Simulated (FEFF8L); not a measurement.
# SrCo₂As₂: extended fine structure at the As K edge

SrCo₂As₂ (space group I4/mmm, No. 139); a = 3.982 Å and c = 11.449 Å. The EXAFS of the As atoms was computed with FEFF from the structure: scattering paths within 5.5 Å, amplitude factor 0.9. Left: the oscillations, weighted by k². Right: the size of their Fourier transform over k from 3 to 14.5 1/Å. Ticks at the foot mark the neighbours' distances.

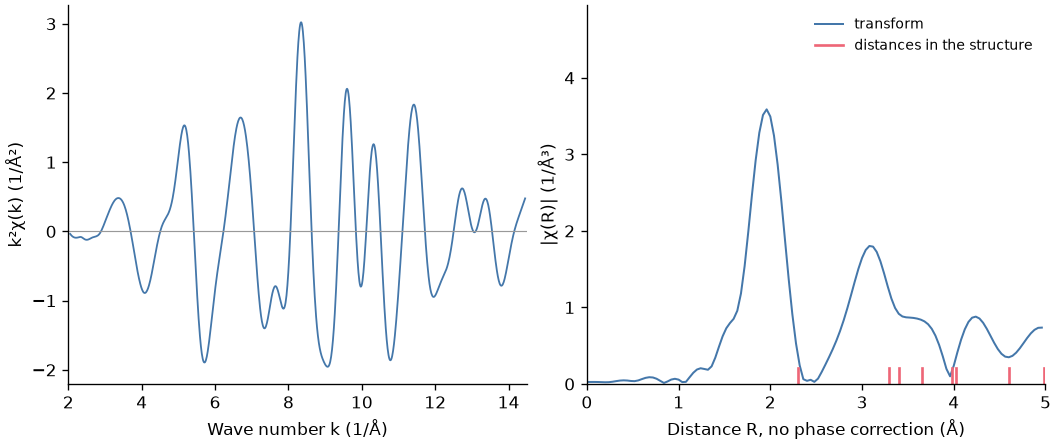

The transform's highest peak stands at 1.96 Å, 0.35 Å short of the nearest shell (four Co at 2.30 Å): without a phase correction peaks appear at too small a distance. Farther out follow four Sr at 3.29 Å, one As at 3.40 Å and four As at 3.65 Å. The damping is that of 20 K in a Debye model with an assumed Debye temperature of 250 K. As all pairs share one Debye temperature, stiff bonds come out too soft and soft ones too stiff. The cell comes from a calculation, not from diffraction.

Cost of the run (FEFF8L, EXAFS paths, SrCo2As2, core hole full): 19 s of wall time on 1 thread of Arm Neoverse N1, shared host.
